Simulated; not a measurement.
# BH8NO3Si: single points with varied inputs

How do the results and run time of BH8NO3Si respond when the settings are drawn wide?

Program: an electronic-structure code, Gaussian basis. Level of theory: the settings change from run to run. These are calculated values, not measurements.

**1. The molecule**

The geometry comes from an earlier relaxation with PBE0-D4 in a triple-zeta def2 set; it is a stationary point, not always the lowest conformer.

SMILES `O[B-](O)(O)[NH2+][SiH3]`, 14 atoms, charge 0, spin multiplicity 1.

Atoms are counted from 1 here; the program's logs count them from 0.

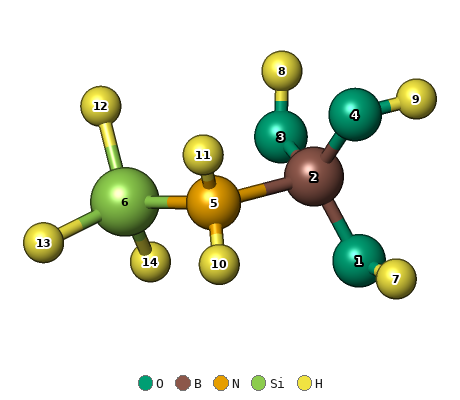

The structure; oxygen teal, boron brown, nitrogen amber, silicon green, hydrogen yellow; atoms are numbered from 1 in the order of the file.

Coordinates:

```xyz
14

O    -1.6814    0.2815   -1.0554
B    -0.9412    0.2356    0.1553
O    -0.8161   -1.1290    0.6119
O    -1.2235    1.2226    1.1613
N     0.6817    0.6208   -0.2395
Si    1.5598   -0.9475   -0.3920
H    -1.9938    1.1697   -1.2311
H    -0.7865   -1.1534    1.5693
H    -2.1480    1.2007    1.4135
H     0.7102    1.1688   -1.0933
H     1.0525    1.2043    0.5059
H     1.8390   -1.4934    0.9505
H     2.8759   -0.5762   -0.9933
H     0.8584   -1.8337   -1.3341
```

**2. r2SCAN0/aug-cc-pVTZ**

This run has charge -1, multiplicity 2, restricted open-shell orbitals.

in.yaml reads:

```yaml
crystal:
  periodic: [false, false, false]
  atoms:
    - {symbol: O, position_ang: [-1.681442, 0.281479, -1.055402]}
    - {symbol: B, position_ang: [-0.941239, 0.235628, 0.155284]}
    - {symbol: O, position_ang: [-0.816094, -1.129013, 0.611933]}
    - {symbol: O, position_ang: [-1.223507, 1.222627, 1.161273]}
    - {symbol: N, position_ang: [0.681714, 0.620772, -0.239512]}
    - {symbol: Si, position_ang: [1.559814, -0.947516, -0.392034]}
    - {symbol: H, position_ang: [-1.993767, 1.169689, -1.231080]}
    - {symbol: H, position_ang: [-0.786462, -1.153382, 1.569286]}
    - {symbol: H, position_ang: [-2.148009, 1.200718, 1.413503]}
    - {symbol: H, position_ang: [0.710216, 1.168844, -1.093290]}
    - {symbol: H, position_ang: [1.052467, 1.204270, 0.505868]}
    - {symbol: H, position_ang: [1.838981, -1.493392, 0.950480]}
    - {symbol: H, position_ang: [2.875894, -0.576233, -0.993326]}
    - {symbol: H, position_ang: [0.858434, -1.833693, -1.334083]}
basis:
  gaussian: {orbitals: aug-cc-pVTZ}
total_charge: -1
magnetization: {spin_polarized: false, initial_magnetization: 1}
hamiltonian: {xc: {name: r2SCAN0}}
output: {forces: true}
```

Run with:

```sh
dft run in.yaml --threads 4 --pin off --events-out ev --progress --plain --max-ram 11315MiB
```

Standard output (excerpt; [...] marks lines left out):

```text
Functional definition: r2SCAN0
  name "r2SCAN0"
  cite "Bursch, Neugebauer, Ehlert & Grimme, J. Chem. Phys. 156, 134105 (2022) doi:10.1063/5.0086040"
  cite "Furness, Kaplan, Ning, Perdew & Sun, J. Phys. Chem. Lett. 11, 8208 (2020) doi:10.1021/acs.jpclett.0c02405"
  cite "Furness, Kaplan, Ning, Perdew & Sun, J. Phys. Chem. Lett. 11, 9248 (2020) doi:10.1021/acs.jpclett.0c03077"
  parent r2scan
[...]
1963 factors; their error is unknown
[...]
mean field -16317.49079976 eV, -599.6567264987 hartree, gradient 1.2e-5 eV, S^2 0.750000; 12 other end points of the search recorded, 0 dependent functions left out
[...]
reference -16317.49084624 eV, -599.6567282067 hartree; 30, 29 occupied and 434, 435 virtual orbitals, 1963 factors
Total energy: -16317.49084624 eV, -599.6567282067 hartree
Atom 0 at    -1.681442     0.281479    -1.055402 Å, force    -0.198335     0.095297     0.066880 eV/Å
Atom 1 at    -0.941239     0.235628     0.155284 Å, force     0.305555     0.260855    -0.042282 eV/Å
Atom 2 at    -0.816094    -1.129013     0.611933 Å, force    -0.181893    -0.104195     0.289840 eV/Å
Atom 3 at    -1.223507     1.222627     1.161273 Å, force    -0.294454    -0.194695     0.006918 eV/Å
Atom 4 at     0.681714     0.620772    -0.239512 Å, force    -0.213875    -0.336206     0.047516 eV/Å
Atom 5 at     1.559814    -0.947516    -0.392034 Å, force     0.080048     0.439883    -0.027689 eV/Å
Atom 6 at    -1.993767     1.169689    -1.231080 Å, force     0.164516    -0.171908     0.034843 eV/Å
Atom 7 at    -0.786462    -1.153382     1.569286 Å, force     0.031118     0.076535    -0.251789 eV/Å
Atom 8 at    -2.148009     1.200718     1.413503 Å, force     0.203041     0.023024    -0.082257 eV/Å
Atom 9 at     0.710216     1.168844    -1.093290 Å, force     0.070540     0.068537     0.032097 eV/Å
Atom 10 at     1.052467     1.204270     0.505868 Å, force     0.061913     0.017755    -0.070463 eV/Å
Atom 11 at     1.838981    -1.493392     0.950480 Å, force    -0.010817    -0.046378    -0.029958 eV/Å
Atom 12 at     2.875894    -0.576233    -0.993326 Å, force    -0.020105    -0.122098     0.011868 eV/Å
Atom 13 at     0.858434    -1.833693    -1.334083 Å, force     0.002749    -0.006405     0.014476 eV/Å
Dipole moment:    -0.123832    -1.270287     0.184160 e Å
```

Run time: 2.7 min. Hardware: 4 threads of Arm Neoverse V1, shared host; peak memory 3.9 GiB.

Largest force 0.448 eV/Å.

**3. wB97/cc-pVTZ-DK**

This run has charge +1, multiplicity 2, atoms shaken by 0.15 Å, high accuracy.

in.yaml reads:

```yaml
crystal:
  periodic: [false, false, false]
  atoms:
    - {symbol: O, position_ang: [-1.698955, 0.508270, -1.087392]}
    - {symbol: B, position_ang: [-0.904462, 0.073361, 0.244359]}
    - {symbol: O, position_ang: [-0.679848, -1.097847, 0.737130]}
    - {symbol: O, position_ang: [-1.368526, 1.101628, 1.119115]}
    - {symbol: N, position_ang: [0.781216, 0.586300, -0.151760]}
    - {symbol: Si, position_ang: [1.738611, -1.165526, -0.373552]}
    - {symbol: H, position_ang: [-1.856634, 1.328879, -1.506133]}
    - {symbol: H, position_ang: [-0.750084, -1.079152, 1.852443]}
    - {symbol: H, position_ang: [-2.077403, 1.057004, 1.523883]}
    - {symbol: H, position_ang: [0.480445, 1.007303, -1.188345]}
    - {symbol: H, position_ang: [0.900977, 1.182132, 0.330219]}
    - {symbol: H, position_ang: [1.953024, -1.652230, 0.823917]}
    - {symbol: H, position_ang: [3.027642, -0.549814, -0.961180]}
    - {symbol: H, position_ang: [0.959936, -1.835071, -1.230368]}
basis:
  gaussian: {orbitals: cc-pVTZ-DK}
total_charge: 1
magnetization: {spin_polarized: true, initial_magnetization: 1}
hamiltonian: {xc: {name: wB97}}
accuracy: high
output: {forces: true}
```

Same command.

Standard output (excerpt; [...] marks lines left out):

```text
Functional definition: wB97
  name "wB97"
  cite "Chai & Head-Gordon, J. Chem. Phys. 128, 084106 (2008) doi:10.1063/1.2834918"
  cite "Becke, J. Chem. Phys. 107, 8554 (1997) doi:10.1063/1.475007"
[...]
  # The coefficients of nought are those of the uniform gas.
[...]
      + integral(e_c_pw_opposite_spin*poly(b97_u_opposite, 1, cos1, cos2, cos3, cos4))
5402 factors; integrals over basis functions are off by at most 1.4e-8 eV
886 factors; integrals over basis functions are off by at most 2.3e-9 eV
[...]
mean field -16328.13772578 eV, -600.0479938131 hartree, gradient 2.2e-8 eV, S^2 0.758865; 2 other end points of the search recorded, 0 dependent functions left out
[...]
reference -16328.13772455 eV, -600.0479937678 hartree; 29, 28 occupied and 267, 268 virtual orbitals, 5402 factors
Total energy: -16328.13772455 eV, -600.0479937678 hartree
Relativity: scalar
[...]
Atom 4 at     0.781216     0.586300    -0.151760 Å, force    -7.318409   -18.720287   -19.473175 eV/Å
Atom 5 at     1.738611    -1.165526    -0.373552 Å, force     2.136953     6.214852    -1.887463 eV/Å
Atom 6 at    -1.856634     1.328879    -1.506133 Å, force    -0.058459     2.043837    -0.677584 eV/Å
Atom 7 at    -0.750084    -1.079152     1.852443 Å, force     0.113121    -0.411379    -4.957102 eV/Å
Atom 8 at    -2.077403     1.057004     1.523883 Å, force   -11.402844    -0.864881     6.321332 eV/Å
Atom 9 at     0.480445     1.007303    -1.188345 Å, force     2.074042    -1.231603     3.628492 eV/Å
Atom 10 at     0.900977     1.182132     0.330219 Å, force     4.717072    18.390795    14.958356 eV/Å
Atom 11 at     1.953024    -1.652230     0.823917 Å, force     0.571629    -1.707318     4.015508 eV/Å
Atom 12 at     3.027642    -0.549814    -0.961180 Å, force    -0.862491    -0.821515     0.249880 eV/Å
Atom 13 at     0.959936    -1.835071    -1.230368 Å, force    -1.971462    -1.690628    -2.207718 eV/Å
Dipole moment:    -0.363215     0.413148     0.035098 e Å
```

Run time: 2.6 min. Hardware: 4 threads of Arm Neoverse V1, shared host; peak memory 4.2 GiB.

Largest force 27.986 eV/Å, ⟨S²⟩ 0.759.

**4. wB97X/def2-SVP**

in.yaml reads:

```yaml
crystal:
  periodic: [false, false, false]
  atoms:
    - {symbol: O, position_ang: [-1.681442, 0.281479, -1.055402]}
    - {symbol: B, position_ang: [-0.941239, 0.235628, 0.155284]}
    - {symbol: O, position_ang: [-0.816094, -1.129013, 0.611933]}
    - {symbol: O, position_ang: [-1.223507, 1.222627, 1.161273]}
    - {symbol: N, position_ang: [0.681714, 0.620772, -0.239512]}
    - {symbol: Si, position_ang: [1.559814, -0.947516, -0.392034]}
    - {symbol: H, position_ang: [-1.993767, 1.169689, -1.231080]}
    - {symbol: H, position_ang: [-0.786462, -1.153382, 1.569286]}
    - {symbol: H, position_ang: [-2.148009, 1.200718, 1.413503]}
    - {symbol: H, position_ang: [0.710216, 1.168844, -1.093290]}
    - {symbol: H, position_ang: [1.052467, 1.204270, 0.505868]}
    - {symbol: H, position_ang: [1.838981, -1.493392, 0.950480]}
    - {symbol: H, position_ang: [2.875894, -0.576233, -0.993326]}
    - {symbol: H, position_ang: [0.858434, -1.833693, -1.334083]}
basis:
  gaussian: {orbitals: def2-SVP}
hamiltonian: {xc: {name: wB97X}}
```

Same command.

Standard output (excerpt; [...] marks lines left out):

```text
Functional definition: wB97X
  name "wB97X"
  cite "Chai & Head-Gordon, J. Chem. Phys. 128, 084106 (2008) doi:10.1063/1.2834918"
  cite "Becke, J. Chem. Phys. 107, 8554 (1997) doi:10.1063/1.475007"
[...]
  # The coefficients of nought are those of the uniform gas.
[...]
      + exact_x_lr(omega)
[...]
      + integral(e_c_pw_opposite_spin*poly(b97_u_opposite, 1, cos1, cos2, cos3, cos4))
1415 factors; their error is unknown
372 factors; integrals over basis functions are off by at most 6.1e-6 eV
[...]
mean field -16308.86219661 eV, -599.3396311817 hartree, gradient 8.2e-5 eV, S^2 0.000000; 0 other end points of the search recorded, 0 dependent functions left out
reference -16308.86216465 eV, -599.3396300069 hartree; 29, 29 occupied and 99, 99 virtual orbitals, 1415 factors
Total energy: -16308.86216465 eV, -599.3396300069 hartree
```

It took 3.6 s on 4 threads of Arm Neoverse V1, shared host.

**5. RPA/def2-SVPD**

Options: charge -1, multiplicity 2, restricted open-shell orbitals, atoms shaken by 0.03 Å, relativity set to none, the search for lower states set to full.

in.yaml reads:

```yaml
crystal:
  periodic: [false, false, false]
  atoms:
    - {symbol: O, position_ang: [-1.673546, 0.314540, -1.074927]}
    - {symbol: B, position_ang: [-0.957148, 0.278473, 0.162730]}
    - {symbol: O, position_ang: [-0.759949, -1.126288, 0.578721]}
    - {symbol: O, position_ang: [-1.230305, 1.261434, 1.220221]}
    - {symbol: N, position_ang: [0.680382, 0.609944, -0.212244]}
    - {symbol: Si, position_ang: [1.555405, -0.951974, -0.366480]}
    - {symbol: H, position_ang: [-1.968259, 1.194639, -1.196566]}
    - {symbol: H, position_ang: [-0.786126, -1.184679, 1.583330]}
    - {symbol: H, position_ang: [-2.131079, 1.183921, 1.392518]}
    - {symbol: H, position_ang: [0.696315, 1.181728, -1.117568]}
    - {symbol: H, position_ang: [0.970873, 1.233749, 0.482788]}
    - {symbol: H, position_ang: [1.842289, -1.506302, 0.937651]}
    - {symbol: H, position_ang: [2.863786, -0.597538, -0.991112]}
    - {symbol: H, position_ang: [0.808955, -1.836459, -1.323754]}
basis:
  gaussian: {orbitals: def2-SVPD}
total_charge: -1
magnetization: {spin_polarized: false, initial_magnetization: 1}
hamiltonian: {xc: {name: HF}, pseudopotentials: {relativity: none}}
correlation: {method: rpa}
scf: {lower_state_search: full}
```

Same command.

Standard output (excerpt; [...] marks lines left out):

```text
Functional definition: HF
  name "HF"
  cite "Fock, Z. Phys. 61, 126 (1930) doi:10.1007/BF01340294"
  parent pbe
[...]
1918 factors; integrals over basis functions are off by at most 1.2e-3 eV
[...]
a density is far from that of the atoms, so the factors are made again for it
1942 factors; integrals over basis functions are off by at most 1.1e-3 eV
[...]
mean field -16248.17747992 eV, -597.1095089768 hartree, gradient 2.6e-6 eV, S^2 0.750000; 16 other end points of the search recorded, 0 dependent functions left out
[...]
10 core orbitals not correlated: weight in the atoms' cores, before any rotation towards them, 1.000 or more for the frozen orbitals, at most 0.000 for the correlated occupied ones
reference -16248.17747992 eV, -597.1095089768 hartree; 20, 19 occupied and 167, 168 virtual orbitals, 1942 factors
Total energy: -16279.25479877 eV, -598.2515793797 hartree
```

Wall time 54 s (4 threads of Arm Neoverse V1, shared host); peak memory 0.75 GiB.

**6. LC-wPBE/def2-TZVP**

Set apart from the defaults: relativity set to scalar.

in.yaml reads:

```yaml
crystal:
  periodic: [false, false, false]
  atoms:
    - {symbol: O, position_ang: [-1.681442, 0.281479, -1.055402]}
    - {symbol: B, position_ang: [-0.941239, 0.235628, 0.155284]}
    - {symbol: O, position_ang: [-0.816094, -1.129013, 0.611933]}
    - {symbol: O, position_ang: [-1.223507, 1.222627, 1.161273]}
    - {symbol: N, position_ang: [0.681714, 0.620772, -0.239512]}
    - {symbol: Si, position_ang: [1.559814, -0.947516, -0.392034]}
    - {symbol: H, position_ang: [-1.993767, 1.169689, -1.231080]}
    - {symbol: H, position_ang: [-0.786462, -1.153382, 1.569286]}
    - {symbol: H, position_ang: [-2.148009, 1.200718, 1.413503]}
    - {symbol: H, position_ang: [0.710216, 1.168844, -1.093290]}
    - {symbol: H, position_ang: [1.052467, 1.204270, 0.505868]}
    - {symbol: H, position_ang: [1.838981, -1.493392, 0.950480]}
    - {symbol: H, position_ang: [2.875894, -0.576233, -0.993326]}
    - {symbol: H, position_ang: [0.858434, -1.833693, -1.334083]}
basis:
  gaussian: {orbitals: def2-TZVP}
hamiltonian: {xc: {name: LC-wPBE}, pseudopotentials: {relativity: scalar}}
output: {forces: true}
```

The command is unchanged.

Standard output (excerpt; [...] marks lines left out):

```text
Functional definition: LC-wPBE
  name "LC-wPBE"
  cite "Vydrov & Scuseria, J. Chem. Phys. 125, 234109 (2006) doi:10.1063/1.2409292"
  cite "Heyd & Scuseria, J. Chem. Phys. 120, 7274 (2004) doi:10.1063/1.1668634"
  cite "Ernzerhof & Perdew, J. Chem. Phys. 109, 3313 (1998) doi:10.1063/1.476928"
  cite "Perdew, Burke & Ernzerhof, Phys. Rev. Lett. 77, 3865 (1996) doi:10.1103/PhysRevLett.77.3865"
  parent pbe
[...]
1381 factors; their error is unknown
506 factors; integrals over basis functions are off by at most 1.8e-5 eV
[...]
mean field -16336.35796989 eV, -600.3500822123 hartree, gradient 4.9e-5 eV, S^2 0.000000; 0 other end points of the search recorded, 0 dependent functions left out
[...]
reference -16336.35796990 eV, -600.3500822126 hartree; 29, 29 occupied and 211, 211 virtual orbitals, 1381 factors
Total energy: -16336.35796990 eV, -600.3500822126 hartree
Relativity: scalar
[...]
Atom 4 at     0.681714     0.620772    -0.239512 Å, force     0.076983    -0.037006    -0.016440 eV/Å
Atom 5 at     1.559814    -0.947516    -0.392034 Å, force    -0.013907     0.008552    -0.018394 eV/Å
Atom 6 at    -1.993767     1.169689    -1.231080 Å, force    -0.020983     0.009560    -0.023711 eV/Å
Atom 7 at    -0.786462    -1.153382     1.569286 Å, force    -0.005972    -0.025628     0.024132 eV/Å
Atom 8 at    -2.148009     1.200718     1.413503 Å, force    -0.014355     0.013037     0.018031 eV/Å
Atom 9 at     0.710216     1.168844    -1.093290 Å, force    -0.020671    -0.033659     0.022199 eV/Å
Atom 10 at     1.052467     1.204270     0.505868 Å, force    -0.030387    -0.032993    -0.012278 eV/Å
Atom 11 at     1.838981    -1.493392     0.950480 Å, force    -0.017179     0.037282    -0.089688 eV/Å
Atom 12 at     2.875894    -0.576233    -0.993326 Å, force    -0.084588    -0.016944     0.040516 eV/Å
Atom 13 at     0.858434    -1.833693    -1.334083 Å, force     0.054152     0.060780     0.065316 eV/Å
Dipole moment:     0.423737     0.466631     0.131117 e Å
```

It took 4.1 s on 4 threads of Arm Neoverse V1, shared host.

Largest force 0.213 eV/Å, dipole 3.09 D.

**7. HSE06/STO-3G**

This run has atoms shaken by 0.03 Å, high accuracy.

in.yaml reads:

```yaml
crystal:
  periodic: [false, false, false]
  atoms:
    - {symbol: O, position_ang: [-1.703216, 0.297314, -1.063737]}
    - {symbol: B, position_ang: [-0.944931, 0.277396, 0.162240]}
    - {symbol: O, position_ang: [-0.834159, -1.125285, 0.606937]}
    - {symbol: O, position_ang: [-1.223805, 1.198005, 1.154150]}
    - {symbol: N, position_ang: [0.719792, 0.638872, -0.207391]}
    - {symbol: Si, position_ang: [1.614164, -0.974210, -0.374138]}
    - {symbol: H, position_ang: [-1.996761, 1.163684, -1.217879]}
    - {symbol: H, position_ang: [-0.780889, -1.148448, 1.570175]}
    - {symbol: H, position_ang: [-2.123423, 1.162309, 1.378433]}
    - {symbol: H, position_ang: [0.710983, 1.190644, -1.092913]}
    - {symbol: H, position_ang: [1.078204, 1.274568, 0.516311]}
    - {symbol: H, position_ang: [1.875880, -1.491563, 0.913572]}
    - {symbol: H, position_ang: [2.856296, -0.582039, -0.969522]}
    - {symbol: H, position_ang: [0.805178, -1.885914, -1.307330]}
basis:
  gaussian: {orbitals: STO-3G}
hamiltonian: {xc: {name: HSE06}}
accuracy: high
```

The command is unchanged.

Standard output (excerpt; [...] marks lines left out):

```text
Functional definition: HSE06
  name "HSE06"
  cite "Heyd, Scuseria & Ernzerhof, J. Chem. Phys. 118, 8207 (2003) doi:10.1063/1.1564060"
  cite "Krukau, Vydrov, Izmaylov & Scuseria, J. Chem. Phys. 125, 224106 (2006) doi:10.1063/1.2404663"
  cite "Heyd & Scuseria, J. Chem. Phys. 120, 7274 (2004) doi:10.1063/1.1668634"
  cite "Ernzerhof & Perdew, J. Chem. Phys. 109, 3313 (1998) doi:10.1063/1.476928"
  cite "Perdew, Burke & Ernzerhof, Phys. Rev. Lett. 77, 3865 (1996) doi:10.1103/PhysRevLett.77.3865"
  parent pbe
[...]
  # The whole range is PBE's own exchange, as in plane waves. The composition of these papers is wPBEh.
[...]
963 factors; integrals over basis functions are off by at most 1.5e-8 eV
95 factors; integrals over basis functions are off by at most 5.2e-10 eV
[...]
mean field -16100.62901639 eV, -591.6872029539 hartree, gradient 3.0e-8 eV, S^2 0.000000; 0 other end points of the search recorded, 0 dependent functions left out
reference -16100.62901916 eV, -591.6872030557 hartree; 29, 29 occupied and 13, 13 virtual orbitals, 963 factors
Total energy: -16100.62901916 eV, -591.6872030557 hartree
```

It took 1.6 s on 4 threads of Arm Neoverse V1, shared host.

**8. wB97X/cc-pVDZ**

This run has the search for lower states set to light.

in.yaml reads:

```yaml
crystal:
  periodic: [false, false, false]
  atoms:
    - {symbol: O, position_ang: [-1.681442, 0.281479, -1.055402]}
    - {symbol: B, position_ang: [-0.941239, 0.235628, 0.155284]}
    - {symbol: O, position_ang: [-0.816094, -1.129013, 0.611933]}
    - {symbol: O, position_ang: [-1.223507, 1.222627, 1.161273]}
    - {symbol: N, position_ang: [0.681714, 0.620772, -0.239512]}
    - {symbol: Si, position_ang: [1.559814, -0.947516, -0.392034]}
    - {symbol: H, position_ang: [-1.993767, 1.169689, -1.231080]}
    - {symbol: H, position_ang: [-0.786462, -1.153382, 1.569286]}
    - {symbol: H, position_ang: [-2.148009, 1.200718, 1.413503]}
    - {symbol: H, position_ang: [0.710216, 1.168844, -1.093290]}
    - {symbol: H, position_ang: [1.052467, 1.204270, 0.505868]}
    - {symbol: H, position_ang: [1.838981, -1.493392, 0.950480]}
    - {symbol: H, position_ang: [2.875894, -0.576233, -0.993326]}
    - {symbol: H, position_ang: [0.858434, -1.833693, -1.334083]}
basis:
  gaussian: {orbitals: cc-pVDZ}
hamiltonian: {xc: {name: wB97X}}
scf: {lower_state_search: light}
output: {forces: true}
```

Same command.

Standard output (excerpt; [...] marks lines left out):

```text
Functional definition: wB97X
  name "wB97X"
  cite "Chai & Head-Gordon, J. Chem. Phys. 128, 084106 (2008) doi:10.1063/1.2834918"
  cite "Becke, J. Chem. Phys. 107, 8554 (1997) doi:10.1063/1.475007"
[...]
  # The coefficients of nought are those of the uniform gas.
[...]
      + exact_x_lr(omega)
[...]
      + integral(e_c_pw_opposite_spin*poly(b97_u_opposite, 1, cos1, cos2, cos3, cos4))
1178 factors; integrals over basis functions are off by at most 1.2e-3 eV
373 factors; integrals over basis functions are off by at most 6.9e-6 eV
[...]
mean field -16317.82863932 eV, -599.6691418735 hartree, gradient 3.4e-5 eV, S^2 0.000000; 0 other end points of the search recorded, 0 dependent functions left out
[...]
reference -16317.82860658 eV, -599.6691406703 hartree; 29, 29 occupied and 99, 99 virtual orbitals, 1178 factors
Total energy: -16317.82860658 eV, -599.6691406703 hartree
[...]
Atom 4 at     0.681714     0.620772    -0.239512 Å, force    -0.247969     0.139607     0.055518 eV/Å
Atom 5 at     1.559814    -0.947516    -0.392034 Å, force     0.184583    -0.388788    -0.012776 eV/Å
Atom 6 at    -1.993767     1.169689    -1.231080 Å, force    -0.018253     0.153561     0.011613 eV/Å
Atom 7 at    -0.786462    -1.153382     1.569286 Å, force    -0.012363     0.032529     0.183405 eV/Å
Atom 8 at    -2.148009     1.200718     1.413503 Å, force    -0.177495    -0.077069     0.019417 eV/Å
Atom 9 at     0.710216     1.168844    -1.093290 Å, force     0.007844     0.168470    -0.205036 eV/Å
Atom 10 at     1.052467     1.204270     0.505868 Å, force     0.083562     0.191971     0.168519 eV/Å
Atom 11 at     1.838981    -1.493392     0.950480 Å, force     0.048197    -0.068222     0.168512 eV/Å
Atom 12 at     2.875894    -0.576233    -0.993326 Å, force     0.182359     0.057423    -0.086384 eV/Å
Atom 13 at     0.858434    -1.833693    -1.334083 Å, force    -0.079948    -0.114228    -0.128208 eV/Å
Dipole moment:     0.407774     0.471180     0.129060 e Å
```

Wall time 4.8 s (4 threads of Arm Neoverse V1, shared host).

Largest force 0.431 eV/Å, dipole 3.06 D.

(Continued in part 2 of 2.)
